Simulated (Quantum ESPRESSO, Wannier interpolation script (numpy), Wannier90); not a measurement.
# Strain and the Hall conductivities of Al2Au, part 2 of 2

Aim: follow the Hall conductivities of Al2Au as the cell is strained.

Quantum ESPRESSO and Wannier90; PBE, plane waves, spinors with spin–orbit coupling; Wannier interpolation.

So far. Step 7 (The state with spin–orbit coupling, Quantum ESPRESSO): The run, held to time reversal, converged; its Fermi energy lies at 11.31 eV on this program's zero.

## Step 9: Sums over the zone

Level of this step: Wannier interpolation of PBE plane-wave DFT on spinors with spin-orbit coupling, PseudoDojo norm-conserving fully relativistic potentials; rigid bands, intrinsic parts (Wannier interpolation script (numpy)).

The same sums are made on Wannier90's model.

berry.in

```
seed = w
model = wannier90
reduce_mesh = true
fermi_energy = 11.30814
temperature = 300
threads = 8
electrons = 17
meshes = 24 24 24  48 48 48  72 72 72
outer_window = 0.53 38.85
frozen_window = 0.53 14.31
l_leaves_out = 6  # p shells of the metals
broadening = 0.05
```

Run with:

```
python berry.py berry.in
```

The program printed:

```text
Wannier interpolation of Berry-phase quantities

 bands 70, functions 34, k-points 64 (4 4 4), neighbours 12
 states in the outer window: 64 to 68; frozen: 16 to 22
 subspace: Omega_I = 32.4626 A^2 [...]; least singular value of the projections 1.93e-01; [...]; share on the trial orbitals 0.8662
 total spread 58.5766 A^2
   n      centre (A)                     spread (A^2)
   1    1.5230    1.5230    1.4550     1.7728
   2    1.5230    1.5230    1.4550     1.7728
   3    1.5230    1.5230    1.4550     1.9813
   4    1.5230    1.5230    1.4550     1.9813
   5    1.5230    1.5230    1.4550     2.0129
   6    1.5230    1.5230    1.4550     2.0129
[...]
sums are averaged over 32 operations of the point group (16 with time reversal)
 Fermi level of the model for 17 electrons at 300 K: 11.2173 eV (-91 meV from the typed one)
 model ready after 4 s

 anomalous Hall conductivity at the Fermi level (S/cm)
   mesh            T = 0: yz          zx          xy    |  T: yz          zx          xy       seconds   points summed
   24   24   24          0.0         0.0         0.0  |         0.0         0.0         0.0       4.6     13824
   48   48   48          0.0         0.0         0.0  |         0.0         0.0         0.0       3.7     10432
   72   72   72          0.0         0.0         0.0  |         0.0         0.0         0.0      10.3     30720
 mesh 24 24 24: spin Hall z:xy x:yz y:zx     483.6     504.1     465.7; orbital      -2.6     -80.9    -111.7; Nernst   0.000   0.000   0.000
 mesh 48 48 48: spin Hall z:xy x:yz y:zx     472.1     500.8     456.8; orbital       4.5     -80.4    -115.0; Nernst   0.000   0.000   0.000
 mesh 72 72 72: spin Hall z:xy x:yz y:zx     497.4     501.8     476.2; orbital      -7.2     -81.3    -108.5; Nernst   0.000   0.000   0.000
 largest part removed by the averaging on the shifted mesh 24 24 24 (noise of model and mesh): ahc 0, shc 12, ohc 11

 at the Fermi level, T = 300 K: states below 17.001, density of states 0.880 /eV a cell
[...]
plasma energies xx yy zz (eV):    7.211    7.211    6.921
[...]
spin Hall conductivity ((hbar/e) S/cm); rows current, columns field
   x         0.0        0.0        0.0
             0.0        0.0      501.8
             0.0     -476.2        0.0
   y         0.0        0.0     -501.8
             0.0        0.0        0.0
           476.2        0.0        0.0
   z         0.0      497.4        0.0
          -497.4        0.0        0.0
             0.0        0.0        0.0
 orbital (atom-centred) Hall conductivity ((hbar/e) S/cm); rows current, columns field
   x         0.0        0.0        0.0
             0.0        0.0      -81.3
             0.0      108.5        0.0
   y         0.0        0.0       81.3
             0.0        0.0        0.0
          -108.5        0.0        0.0
   z         0.0       -7.2        0.0
             7.2        0.0        0.0
             0.0        0.0        0.0
[...]
done after 23 s
```

The job ended after 23 s (8 threads of Arm Neoverse V2, shared host; peak memory 0.36 GiB; 2.7 min of CPU time).

Counting electrons on the dense mesh moves the Fermi energy by -91 meV from the typed one; the mesh and smearing of the self-consistent run and the miss of the model all enter. All sums of the script use the moved value.

The model follows the run's bands within 1.5 eV of the Fermi energy to 46 meV r.m.s. and 123 meV at worst, inside the 50 and 400 meV that were set as limits.

On the meshes from coarse to fine the spin Hall component z:xy at 300 K reads 484, 472 and 497 (hbar/e) S/cm. The last step changes it by about 5 %.

## Step 10: The other members

The remaining members follow the same steps, on meshes that follow the cell. Their meshes and the values on the three meshes of the zone sum are listed; a run whose values don't stand shows the reason.

| run | SCF mesh | Wannier mesh | finest sum | spin Hall value on the three meshes |
| --- | --- | --- | --- | --- |
| axial strain -0.010 | 6×6×6 | 4×4×4 | 72×72×72 | 514, 519, 518 |
| axial strain +0.020 | 6×6×6 | 4×4×4 | 72×72×72 | 506, 505, 506 |
| axial strain +0.040 | 6×6×6 | 4×4×4 | 72×72×72 | 434, 436, 436 |

## Step 11: Side by side

| run | spin Hall conductivity ((hbar/e) S/cm) | miss along the path near the Fermi energy, r.m.s. (eV) |
| --- | --- | --- |
| axial strain -0.030 | 497 | 0.0458 |
| axial strain -0.010 | 518 | 0.0436 |
| axial strain +0.020 | 506 | 0.0465 |
| axial strain +0.040 | 436 | 0.0455 |

The runs together, line z:xy. The spin Hall conductivity, z:xy by shift of the Fermi energy, zero at the neutral filling; values in (hbar/e) S/cm:

| shift of the Fermi energy (eV) | axial strain -0.030 | axial strain -0.010 | axial strain +0.020 | axial strain +0.040 |
| --- | --- | --- | --- | --- |
| -1.5 | 362 | 322 | 261 | 231 |
| -1.0 | 473 | 445 | 383 | 361 |
| -0.5 | 546 | 548 | 498 | 464 |
| 0.0 | 497 | 518 | 506 | 436 |
| 0.5 | 201 | 234 | 246 | 210 |
| 1.0 | 10 | 30.9 | 85.4 | 86.5 |
| 1.5 | -110 | -63.1 | 14.6 | 49 |

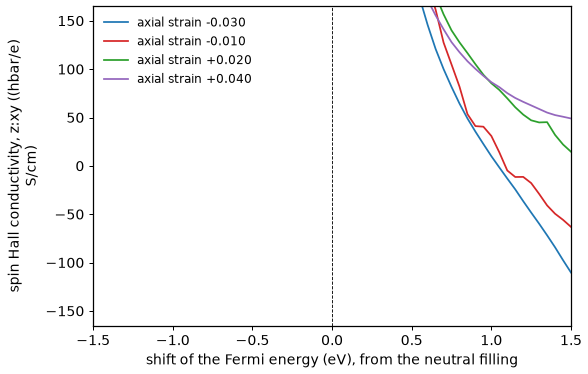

Spin Hall conductivity, z:xy, plotted against shift of the Fermi energy.

The three components z:xy, x:yz and y:zx, in (ħ/e) S/cm:

| run | z:xy | x:yz | y:zx |
| --- | --- | --- | --- |
| axial strain -0.030 | 497 | 502 | 476 |
| axial strain -0.010 | 518 | 528 | 521 |
| axial strain +0.020 | 506 | 493 | 521 |
| axial strain +0.040 | 436 | 422 | 477 |

## Step 12: Outcome

```json
{
 "spin Hall conductivity z:xy, axial strain -0.030": "497 (hbar/e) S/cm",
 "spin Hall conductivity z:xy, axial strain -0.010": "518 (hbar/e) S/cm",
 "spin Hall conductivity z:xy, axial strain +0.020": "506 (hbar/e) S/cm",
 "spin Hall conductivity z:xy, axial strain +0.040": "436 (hbar/e) S/cm"
}
```

What this shows: The component that moves most, x:yz, spans 422 to 528 (ħ/e) S/cm over the 4 runs whose values stand, and z:xy spans 436 to 518. Atoms moved with the cell and were not relaxed. Axial strain changes the main axis by the stated share at fixed volume. Only the intrinsic part is computed; wherever there are carriers, scattering adds side-jump and skew parts of either sign.

[Logs and program files are shortened in this print: banners, set-up blocks, solver, clock and traceback lines can be left out without a mark of their own.]

[Logs are printed without paths, hosts, clocks, repeated set-up lines and the standing remarks that a program may print on its own settings, such as how far it seeks lower states.]

[Hosts, paths, dates, database ids (printed as entryN), source tags and the programs' standing remarks are cut or masked in the printed files.]

[Where a cell is said to come from a database of computed structures, the database is the Materials Project.]

[Lattice constants of own cells that a recipe calls measured were typed without a cited source.]

[This study's Quantum ESPRESSO runs used version 7.5.]
